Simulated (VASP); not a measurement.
# Band-edge properties of BeSe, part 6 of 7

Wanted: where the band edges of BeSe lie, how heavy the carriers are and how strain moves the gap. The start is a cell from a database of measured crystal structures.

VASP 6.6.1, plane waves and PAW; the level of theory is named at each step.

So far, least gap on mesh and path (eV): step 3 (bands on a dense mesh, LDA) 2.38; step 5 (bands with spin-orbit coupling, LDA, spin-orbit coupling) 2.23; step 8 (bands on the mesh of the strain series, LDA) 2.38; step 10 (bands of the strained cell, strain hydrostatic -0.5 %, LDA) 2.34.

The database entry behind the starting cell differs from later determinations by our own check (about 1.3 % short), so it need not match the best structure at ambient conditions.

## Step 12: Bands of the strained cell, strain hydrostatic 0.5 %

Level of this step: LDA; plane waves and PAW (Be, Se) (VASP).

File INCAR:

```
SYSTEM = BeSe
PREC = Accurate
ENCUT = 400
EDIFF = 1E-06
NELM = 100
ISMEAR = 0
SIGMA = 0.02
LREAL = .FALSE.
ALGO = Normal
GGA = CA
NBANDS = 16
LORBIT = 11
LWAVE = .FALSE.
LCHARG = .FALSE.
KPAR = 4
ISIF = 2
```

File POSCAR:

```
BeSe
1.0
    0.0000000000      2.5476750000      2.5476750000
    2.5476750000      0.0000000000      2.5476750000
    2.5476750000      2.5476750000      0.0000000000
Be Se
1 1
Direct
    0.0000000000      0.0000000000      0.0000000000
    0.2500000000      0.2500000000      0.2500000000
```

File KPOINTS:

```
Automatic mesh
0
Gamma
10 10 10
0 0 0
```

File KPOINTS_OPT:

```
Line mode
16
Line-mode
Reciprocal
  0.00000000   0.00000000   0.00000000 GAMMA
  0.50000000   0.00000000   0.50000000 X

  0.50000000   0.00000000   0.50000000 X
  0.50000000   0.25000000   0.75000000 W

  0.50000000   0.25000000   0.75000000 W
  0.37500000   0.37500000   0.75000000 K

  0.37500000   0.37500000   0.75000000 K
  0.00000000   0.00000000   0.00000000 GAMMA

  0.00000000   0.00000000   0.00000000 GAMMA
  0.50000000   0.50000000   0.50000000 L

  0.50000000   0.50000000   0.50000000 L
  0.62500000   0.25000000   0.62500000 U

  0.62500000   0.25000000   0.62500000 U
  0.50000000   0.25000000   0.75000000 W

  0.50000000   0.25000000   0.75000000 W
  0.50000000   0.50000000   0.50000000 L

  0.50000000   0.50000000   0.50000000 L
  0.37500000   0.37500000   0.75000000 K

  0.62500000   0.25000000   0.62500000 U
  0.50000000   0.00000000   0.50000000 X
```

PAW data sets: Be and Se (LDA family, release 64).

On the command line:

```bash
$ mpirun -np 4 vasp_std
```

The log of the run:

```text
[... set-up lines as in an earlier step ...]
 entering main loop
       N       E                     dE             d eps       ncg     rms          rms(c)
DAV:   1     0.157659365751E+02    0.15766E+02   -0.31739E+03  1504   0.352E+02
DAV:   2    -0.932766341841E+01   -0.25094E+02   -0.24190E+02  2040   0.779E+01
DAV:   3    -0.102073353341E+02   -0.87967E+00   -0.87895E+00  1800   0.137E+01
DAV:   4    -0.102098120178E+02   -0.24767E-02   -0.24767E-02  2000   0.830E-01
[...]
DAV:   8    -0.100093886487E+02   -0.20763E-03   -0.33473E-03  1720   0.257E-01    0.332E-02
DAV:   9    -0.100093915602E+02   -0.29114E-05   -0.26520E-05  2064   0.268E-02    0.227E-02
DAV:  10    -0.100093914401E+02    0.12004E-06   -0.51366E-06  1768   0.727E-03
   1 F= -.10009391E+02 E0= -.10009391E+02  d E =-.283538E-20
 Start KPOINTS_OPT (optional k-point list driver)
k-point batch [1-47\160]
       N       E                     dE             ncg
DAV:   1     0.439984121440E+03   -0.10942E+05     1504
DAV:   2    -0.681975332508E+03   -0.11220E+04     2056
DAV:   3    -0.721017578358E+03   -0.39042E+02     1816
DAV:   4    -0.721126425996E+03   -0.10885E+00     2048
DAV:   5    -0.721126728748E+03   -0.30275E-03     1848
DAV:   6    -0.721126730217E+03   -0.14690E-05     1808
DAV:   7    -0.721126730253E+03   -0.35704E-07     1464
[...]
k-point batch [142-160\160]
       N       E                     dE             ncg
DAV:   1     0.757037414786E+04   -0.50375E+04      608
DAV:   2     0.708683514121E+04   -0.48354E+03      848
DAV:   3     0.707228396153E+04   -0.14551E+02      856
DAV:   4     0.707224278998E+04   -0.41172E-01      688
DAV:   5     0.707224266159E+04   -0.12839E-03      848
DAV:   6     0.707224266092E+04   -0.67499E-06      680
```

Run time: 7 s. Hardware: 4 MPI ranks of Intel Xeon 6975P-C (Granite Rapids), shared host; peak memory 0.52 GiB; 20 s of CPU time.

OUTCAR, selected parts (step 12):

```text
  Total       -0.0895147     -0.0895147     -0.0895147     -0.0000000      0.0000000     -0.0000000
  in kB       -4.3365357     -4.3365357     -4.3365357     -0.0000000      0.0000000     -0.0000000
  external PRESSURE =      -4.3365357 kB  Pullay stress =       0.0000000 kB

 POSITION                                       TOTAL-FORCE (eV/Angst)
 -----------------------------------------------------------------------------------
      0.00000      0.00000      0.00000        -0.000000     -0.000000     -0.000000
      1.27384      1.27384      1.27384         0.000000      0.000000      0.000000
 -----------------------------------------------------------------------------------
    total drift:                               -0.000000     -0.000000     -0.000000

  FREE ENERGIE OF THE ION-ELECTRON SYSTEM (eV)
  ---------------------------------------------------
  free  energy   TOTEN  =       -10.0093914401 eV

  energy  without entropy=      -10.0093914401  energy(sigma->0) =      -10.00939144

[... 2 parts as in an earlier step ...]

[... 1 further part left out ...]
[key lines of the parts left out:]
E-fermi :   3.7190
```

The electronic bands at the labelled points (eV, zero at the valence-band top; v1 is the highest filled band, c1 the lowest empty one):

```csv
point,v3,v2,v1,c1,c2,c3,c4
Γ,0.00,0.00,0.00,4.40,4.94,4.94,4.94
X,-5.22,-2.77,-2.77,2.41,4.13,11.80,11.80
W,-4.49,-4.00,-3.47,6.05,7.10,7.25,8.18
K,-4.77,-4.22,-2.32,3.61,6.79,9.75,10.11
Γ,0.00,0.00,0.00,4.40,4.94,4.94,4.94
L,-5.91,-1.12,-1.12,4.36,5.90,5.90,9.85
U,-4.77,-4.22,-2.32,3.61,6.79,9.75,10.11
W,-4.49,-4.00,-3.47,6.05,7.10,7.25,8.18
L,-5.91,-1.12,-1.12,4.36,5.90,5.90,9.85
K,-4.77,-4.22,-2.32,3.61,6.79,9.75,10.11
jump to U,-4.77,-4.22,-2.32,3.61,6.79,9.75,10.11
X,-5.22,-2.77,-2.77,2.41,4.13,11.80,11.80
```

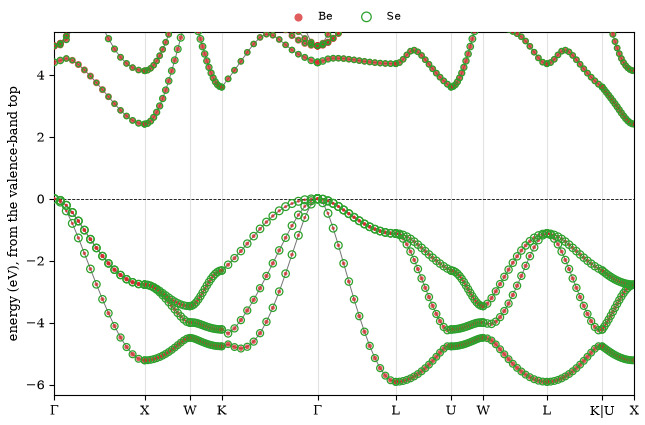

Electronic bands along the path; dots are coloured as in the legend, and their area grows with the weight.

Between step 8 and this run (strain hydrostatic 0.5 %) the value for the least gap on mesh and path moves from 2.38 eV to 2.41 eV.

## Step 13: Strained cell, atoms relaxed, strain along x -0.5 %

Edit INCAR of step 12 so:

```diff
@@ -10,3 +10,3 @@
 GGA = CA
-NBANDS = 16
+NBANDS = 10
 LORBIT = 11
@@ -15,2 +15,5 @@
 KPAR = 4
+IBRION = 2
+NSW = 30
 ISIF = 2
+EDIFFG = -0.003
```

File POSCAR:

```
BeSe
1.0
    0.0000000000      2.5350000000      2.5350000000
    2.5223250000      0.0000000000      2.5350000000
    2.5223250000      2.5350000000      0.0000000000
Be Se
1 1
Direct
    0.0000000000      0.0000000000      0.0000000000
    0.2500000000      0.2500000000      0.2500000000
```

KPOINTS is that of step 12.

On the command line:

```bash
$ mpirun -np 4 vasp_std
```

The log of the run:

```text
[... set-up lines as in an earlier step ...]
 entering main loop
       N       E                     dE             d eps       ncg     rms          rms(c)
DAV:   1     0.163209273045E+02    0.16321E+02   -0.32291E+03  2048   0.551E+02
DAV:   2    -0.936329296866E+01   -0.25684E+02   -0.24860E+02  2818   0.973E+01
DAV:   3    -0.102190833278E+02   -0.85579E+00   -0.85494E+00  2472   0.195E+01
DAV:   4    -0.102222123676E+02   -0.31290E-02   -0.31289E-02  2528   0.134E+00
[...]
DAV:   9    -0.100073135918E+02   -0.82621E-06   -0.19713E-05  2606   0.329E-02    0.188E-02
DAV:  10    -0.100073147511E+02   -0.11594E-05   -0.28506E-06  2338   0.891E-03    0.319E-03
DAV:  11    -0.100073147631E+02   -0.12014E-07   -0.51663E-07  1358   0.346E-03
   1 F= -.10007315E+02 E0= -.10007315E+02  d E =-.100073E+02
[...]
reached required accuracy - stopping structural energy minimisation
```

The job ended after 3.8 s (4 MPI ranks; peak memory 0.53 GiB).

From OUTCAR (step 13):

```text
  Total        0.3177613      0.2353122      0.2353122      0.0000000      0.0000000      0.0000000
  in kB       15.7045206     11.6296875     11.6296875      0.0000000      0.0000000      0.0000000
  external PRESSURE =      12.9879652 kB  Pullay stress =       0.0000000 kB

 POSITION                                       TOTAL-FORCE (eV/Angst)
 -----------------------------------------------------------------------------------
      0.00000      0.00000      0.00000         0.000000      0.000000      0.000000
      1.26116      1.26750      1.26750        -0.000000     -0.000000     -0.000000
 -----------------------------------------------------------------------------------
    total drift:                               -0.000000     -0.000000     -0.000000

  FREE ENERGIE OF THE ION-ELECTRON SYSTEM (eV)
  ---------------------------------------------------
  free  energy   TOTEN  =       -10.0073147631 eV

  energy  without entropy=      -10.0073147631  energy(sigma->0) =      -10.00731476

[... 1 part as in an earlier step ...]

[... 3 further parts left out ...]
[key lines of the parts left out:]
E-fermi :   3.9555
```

The run keeps the 8 symmetry operations of its start, so it cannot find a distortion of lower symmetry.

The forces vanish from the start, and no atom moves.

## Step 14: Bands of the strained cell, strain along x -0.5 %

Edit INCAR of step 13 so:

```diff
@@ -10,3 +10,3 @@
 GGA = CA
-NBANDS = 10
+NBANDS = 16
 LORBIT = 11
@@ -15,5 +15,2 @@
 KPAR = 4
-IBRION = 2
-NSW = 30
 ISIF = 2
-EDIFFG = -0.003
```

POSCAR is that of step 13.

KPOINTS is that of step 13.

File KPOINTS_OPT:

```
Line mode
16
Line-mode
Reciprocal
  0.00000000   0.00000000   0.00000000 GAMMA
  0.50000000   0.00000000   0.50000000 X

  0.50000000   0.00000000   0.50000000 X
  0.75251888   0.25251888   0.50000000 Y

  0.75251888   0.25251888   0.50000000 Y
  0.75251888   0.37625944   0.37625944 S

  0.75251888   0.37625944   0.37625944 S
  0.00000000   0.00000000   0.00000000 GAMMA

  0.00000000   0.00000000   0.00000000 GAMMA
  0.00000000  -0.50000000  -0.50000000 Z

  0.00000000  -0.50000000  -0.50000000 Z
  0.24748112  -0.37625944  -0.37625944 S1

  0.24748112  -0.37625944  -0.37625944 S1
  0.50000000   0.00000000   0.00000000 N

  0.50000000   0.00000000   0.00000000 N
  0.50000000  -0.25000000   0.25000000 P

  0.50000000  -0.25000000   0.25000000 P
  0.24748112  -0.50000000  -0.25251888 Y1

  0.24748112  -0.50000000  -0.25251888 Y1
  0.00000000  -0.50000000  -0.50000000 Z

  0.50000000   0.00000000   0.50000000 X
  0.50000000  -0.25000000   0.25000000 P
```

On the command line:

```bash
$ mpirun -np 4 vasp_std
```

The log of the run:

```text
[... set-up lines as in an earlier step ...]
 entering main loop
       N       E                     dE             d eps       ncg     rms          rms(c)
DAV:   1     0.156366001981E+02    0.15637E+02   -0.30377E+03  3280   0.346E+02
DAV:   2    -0.937934482969E+01   -0.25016E+02   -0.23948E+02  4392   0.793E+01
DAV:   3    -0.102200055167E+02   -0.84066E+00   -0.83987E+00  4000   0.135E+01
DAV:   4    -0.102222146318E+02   -0.22091E-02   -0.22091E-02  4184   0.801E-01
[...]
DAV:   8    -0.100073136982E+02   -0.22571E-03   -0.35298E-03  3616   0.267E-01    0.253E-02
DAV:   9    -0.100073142370E+02   -0.53885E-06   -0.19137E-05  4592   0.232E-02    0.199E-02
DAV:  10    -0.100073148648E+02   -0.62773E-06   -0.38603E-06  3808   0.759E-03
   1 F= -.10007315E+02 E0= -.10007315E+02  d E =-.210318E-24
 Start KPOINTS_OPT (optional k-point list driver)
k-point batch [1-102\176]
       N       E                     dE             ncg
DAV:   1     0.127094130210E+04   -0.22065E+05     3264
DAV:   2    -0.124497314265E+04   -0.25159E+04     4392
DAV:   3    -0.132903509634E+04   -0.84062E+02     3992
DAV:   4    -0.132924295554E+04   -0.20786E+00     4256
DAV:   5    -0.132924348761E+04   -0.53207E-03     4032
DAV:   6    -0.132924348994E+04   -0.23300E-05     3736
DAV:   7    -0.132924349001E+04   -0.71495E-07     3344
k-point batch [103-176\176]
       N       E                     dE             ncg
DAV:   1     0.856982216984E+04   -0.20762E+05     2376
DAV:   2     0.679712995502E+04   -0.17727E+04     3176
DAV:   3     0.674250631309E+04   -0.54624E+02     3080
DAV:   4     0.674235984324E+04   -0.14647E+00     3048
DAV:   5     0.674235944830E+04   -0.39494E-03     3088
DAV:   6     0.674235944653E+04   -0.17738E-05     2584
DAV:   7     0.674235944646E+04   -0.70640E-07     2576
```

Elapsed: 8.6 s, on 4 MPI ranks; peak memory 0.64 GiB; 28 s of CPU time.

From OUTCAR (step 14):

```text
  Total        0.3114646      0.2290507      0.2290507      0.0000000      0.0000000     -0.0000000
  in kB       15.3933203     11.3202309     11.3202309      0.0000000      0.0000000     -0.0000000
  external PRESSURE =      12.6779273 kB  Pullay stress =       0.0000000 kB

  FREE ENERGIE OF THE ION-ELECTRON SYSTEM (eV)
  ---------------------------------------------------
  free  energy   TOTEN  =       -10.0073148648 eV

  energy  without entropy=      -10.0073148648  energy(sigma->0) =      -10.00731486

[... 2 parts as in an earlier step ...]

[... 2 further parts left out ...]
[key lines of the parts left out:]
E-fermi :   3.9518
```

The run ends at a pressure of 1.27 GPa.

## Step 15: Strained cell, atoms relaxed, strain along x 0.5 %

Edit INCAR of step 14 so:

```diff
@@ -10,3 +10,3 @@
 GGA = CA
-NBANDS = 16
+NBANDS = 10
 LORBIT = 11
@@ -15,2 +15,5 @@
 KPAR = 4
+IBRION = 2
+NSW = 30
 ISIF = 2
+EDIFFG = -0.003
```

File POSCAR:

```
BeSe
1.0
    0.0000000000      2.5350000000      2.5350000000
    2.5476750000      0.0000000000      2.5350000000
    2.5476750000      2.5350000000      0.0000000000
Be Se
1 1
Direct
    0.0000000000      0.0000000000      0.0000000000
    0.2500000000      0.2500000000      0.2500000000
```

KPOINTS is that of step 14.

On the command line:

```bash
$ mpirun -np 4 vasp_std
```

The log of the run:

```text
[... set-up lines as in an earlier step ...]
 entering main loop
       N       E                     dE             d eps       ncg     rms          rms(c)
DAV:   1     0.160391218426E+02    0.16039E+02   -0.32636E+03  2048   0.550E+02
DAV:   2    -0.935450202349E+01   -0.25394E+02   -0.24267E+02  2862   0.963E+01
DAV:   3    -0.102134756641E+02   -0.85897E+00   -0.85773E+00  2450   0.194E+01
DAV:   4    -0.102166733789E+02   -0.31977E-02   -0.31975E-02  2512   0.136E+00
[...]
DAV:   9    -0.100091514036E+02   -0.12226E-05   -0.23686E-05  2574   0.346E-02    0.189E-02
DAV:  10    -0.100091524424E+02   -0.10388E-05   -0.34075E-06  2364   0.905E-03    0.288E-03
DAV:  11    -0.100091525550E+02   -0.11264E-06   -0.69064E-07  1382   0.394E-03
   1 F= -.10009153E+02 E0= -.10009153E+02  d E =-.100092E+02
[...]
reached required accuracy - stopping structural energy minimisation
```

The job ended after 3.8 s (4 MPI ranks; peak memory 0.5 GiB; 9.8 s of CPU time).

OUTCAR, selected parts (step 15):

```text
  Total        0.0314716      0.1153548      0.1153548      0.0000000      0.0000000     -0.0000000
  in kB        1.5399225      5.6443795      5.6443795      0.0000000      0.0000000     -0.0000000
  external PRESSURE =       4.2762272 kB  Pullay stress =       0.0000000 kB

 POSITION                                       TOTAL-FORCE (eV/Angst)
 -----------------------------------------------------------------------------------
      0.00000      0.00000      0.00000        -0.000000      0.000000      0.000000
      1.27384      1.26750      1.26750         0.000000     -0.000000     -0.000000
 -----------------------------------------------------------------------------------
    total drift:                               -0.000000     -0.000000     -0.000000

  FREE ENERGIE OF THE ION-ELECTRON SYSTEM (eV)
  ---------------------------------------------------
  free  energy   TOTEN  =       -10.0091525550 eV

  energy  without entropy=      -10.0091525550  energy(sigma->0) =      -10.00915256

[... 2 parts as in an earlier step ...]

[... 2 further parts left out ...]
[key lines of the parts left out:]
E-fermi :   3.8365
```

The forces vanish from the start, and no atom moves.

## Step 16: Bands of the strained cell, strain along x 0.5 %

Edit INCAR of step 15 so:

```diff
@@ -10,3 +10,3 @@
 GGA = CA
-NBANDS = 10
+NBANDS = 16
 LORBIT = 11
@@ -15,5 +15,2 @@
 KPAR = 4
-IBRION = 2
-NSW = 30
 ISIF = 2
-EDIFFG = -0.003
```

POSCAR is that of step 15.

KPOINTS is that of step 15.

File KPOINTS_OPT:

```
Line mode
16
Line-mode
Reciprocal
  0.00000000   0.00000000   0.00000000 GAMMA
  0.50000000   0.00000000   0.50000000 X

  0.50000000   0.00000000   0.50000000 X
  0.25248137  -0.24751863   0.50000000 Y

  0.25248137  -0.24751863   0.50000000 Y
  0.00000000  -0.37375931   0.37375931 S

  0.00000000  -0.37375931   0.37375931 S
  0.00000000   0.00000000   0.00000000 GAMMA

  0.00000000   0.00000000   0.00000000 GAMMA
  0.00000000   0.50000000   0.50000000 Z

  0.00000000   0.50000000   0.50000000 Z
  0.00000000   0.37375931   0.62624069 S1

  0.00000000   0.37375931   0.62624069 S1
  0.00000000   0.00000000   0.50000000 N

  0.00000000   0.00000000   0.50000000 N
  0.50000000   0.25000000   0.75000000 P

  0.50000000   0.25000000   0.75000000 P
  0.25248137   0.50000000   0.75248137 Y1

  0.25248137   0.50000000   0.75248137 Y1
  0.00000000   0.50000000   0.50000000 Z

  0.50000000   0.00000000   0.50000000 X
  0.50000000   0.25000000   0.75000000 P
```

On the command line:

```bash
$ mpirun -np 4 vasp_std
```

The log of the run:

```text
[... set-up lines as in an earlier step ...]
 entering main loop
       N       E                     dE             d eps       ncg     rms          rms(c)
DAV:   1     0.151964839314E+02    0.15196E+02   -0.30321E+03  3272   0.345E+02
DAV:   2    -0.938937008777E+01   -0.24586E+02   -0.23674E+02  4488   0.785E+01
DAV:   3    -0.102144391225E+02   -0.82507E+00   -0.82442E+00  3928   0.134E+01
DAV:   4    -0.102166766555E+02   -0.22375E-02   -0.22375E-02  4336   0.796E-01
[...]
DAV:   8    -0.100091510070E+02   -0.22152E-03   -0.34663E-03  3640   0.262E-01    0.272E-02
DAV:   9    -0.100091521431E+02   -0.11362E-05   -0.21540E-05  4608   0.246E-02    0.209E-02
DAV:  10    -0.100091524580E+02   -0.31490E-06   -0.47884E-06  3760   0.751E-03
   1 F= -.10009152E+02 E0= -.10009152E+02  d E =-.655364E-20
 Start KPOINTS_OPT (optional k-point list driver)
k-point batch [1-102\176]
       N       E                     dE             ncg
DAV:   1     0.125396081292E+04   -0.21198E+05     3264
DAV:   2    -0.129434460185E+04   -0.25483E+04     4416
DAV:   3    -0.137977178529E+04   -0.85427E+02     4104
DAV:   4    -0.137999124263E+04   -0.21946E+00     4192
DAV:   5    -0.137999181730E+04   -0.57467E-03     4192
DAV:   6    -0.137999181989E+04   -0.25897E-05     3736
DAV:   7    -0.137999181996E+04   -0.76559E-07     3416
k-point batch [103-176\176]
       N       E                     dE             ncg
DAV:   1     0.848398866834E+04   -0.20308E+05     2368
DAV:   2     0.666956794126E+04   -0.18144E+04     3136
DAV:   3     0.661349434335E+04   -0.56074E+02     3056
DAV:   4     0.661334742307E+04   -0.14692E+00     3080
DAV:   5     0.661334702473E+04   -0.39834E-03     3064
DAV:   6     0.661334702295E+04   -0.17779E-05     2688
DAV:   7     0.661334702288E+04   -0.74312E-07     2496
```

Run time: 8.8 s. Hardware: 4 MPI ranks; peak memory 0.61 GiB.

From OUTCAR (step 16):

```text
  Total        0.0251125      0.1089858      0.1089858      0.0000000      0.0000000      0.0000000
  in kB        1.2287720      5.3327401      5.3327401      0.0000000      0.0000000      0.0000000
  external PRESSURE =       3.9647508 kB  Pullay stress =       0.0000000 kB

 POSITION                                       TOTAL-FORCE (eV/Angst)
 -----------------------------------------------------------------------------------
      0.00000      0.00000      0.00000         0.000000      0.000000      0.000000
      1.27384      1.26750      1.26750        -0.000000     -0.000000     -0.000000
 -----------------------------------------------------------------------------------
    total drift:                               -0.000000     -0.000000     -0.000000

  FREE ENERGIE OF THE ION-ELECTRON SYSTEM (eV)
  ---------------------------------------------------
  free  energy   TOTEN  =       -10.0091524580 eV

  energy  without entropy=      -10.0091524580  energy(sigma->0) =      -10.00915246

[... 2 parts as in an earlier step ...]

[... 1 further part left out ...]
[key lines of the parts left out:]
E-fermi :   3.8262
```

Within 0.02 Å the cell has space group F-43m; at a tight tolerance a small distortion makes it I-4m2.

The electronic bands at the labelled points (eV, zero at the valence-band top; v1 is the highest filled band, c1 the lowest empty one):

| point | v3 | v2 | v1 | c1 | c2 | c3 | c4 |
| --- | --- | --- | --- | --- | --- | --- | --- |
| Γ | -0.03 | 0.00 | 0.00 | 4.47 | 4.92 | 4.92 | 4.93 |
| X | -5.27 | -2.84 | -2.83 | 2.37 | 4.10 | 11.87 | 11.88 |
| Y | -4.54 | -4.06 | -3.53 | 6.06 | 7.15 | 7.25 | 8.25 |
| S | -4.83 | -4.30 | -2.32 | 3.63 | 6.89 | 9.76 | 10.14 |
| Γ | -0.03 | 0.00 | 0.00 | 4.47 | 4.92 | 4.92 | 4.93 |
| Z | -5.30 | -2.79 | -2.79 | 2.40 | 4.15 | 11.87 | 11.87 |
| S1 | -4.83 | -4.30 | -2.32 | 3.63 | 6.89 | 9.76 | 10.14 |
| N | -5.99 | -1.17 | -1.13 | 4.38 | 5.87 | 5.91 | 9.87 |
| P | -4.54 | -4.06 | -3.53 | 6.01 | 7.07 | 7.19 | 8.18 |
| Y1 | -4.54 | -4.06 | -3.53 | 6.06 | 7.15 | 7.25 | 8.25 |
| Z | -5.30 | -2.79 | -2.79 | 2.40 | 4.15 | 11.87 | 11.87 |
| jump to X | -5.27 | -2.84 | -2.83 | 2.37 | 4.10 | 11.87 | 11.88 |
| P | -4.54 | -4.06 | -3.53 | 6.01 | 7.07 | 7.19 | 8.18 |

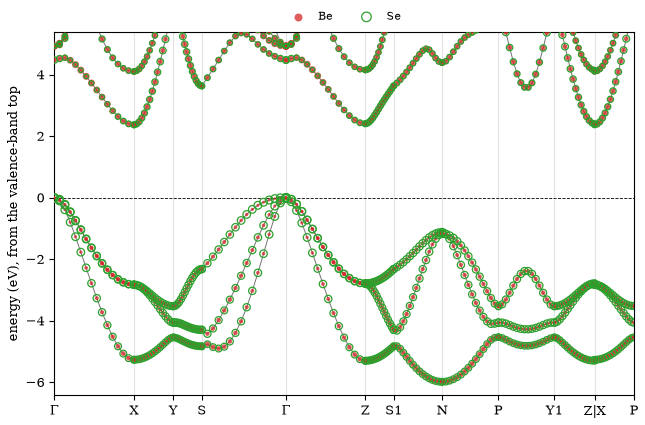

Electronic bands along the path; dots are coloured as in the legend, and their area grows with the weight.

For the least gap on mesh and path, step 8 gave 2.38 eV; this run, with strain along x 0.5 %, gives 2.37 eV.

## Step 17: Deformation of the gap

This step: gap under strain, LDA; plane waves and PAW (VASP 6.6.1).

The slopes are differences of the gaps above.

No new run; the numbers come from the runs before.

Linear strain along the axis, or along all three; slopes differ where strain splits an edge or moves it to another point. Gap under strain:

```csv
strain,gap at -0.5 % (eV),gap unstrained (eV),gap at +0.5 % (eV),slope under compression (eV per unit strain),slope under tension (eV per unit strain)
hydrostatic,2.341,2.375,2.409,6.8,6.66
along x,2.321,2.375,2.365,10.9,-2.04
```

(Continued in part 7 of 7.)

[Lines on the potential files, build, host, timing and source positions are cut from VASP's logs without a mark.]

[Logs are printed without paths, hosts, clocks, repeated set-up lines and the standing remarks that a program may print on its own settings, such as how far it seeks lower states.]

[Hosts, paths, dates, database ids (printed as entryN), source tags and the programs' standing remarks are cut or masked in the printed files.]

[In band tables of VASP the shares of atoms and orbitals are scaled to a sum of 1 inside the atoms' spheres.]
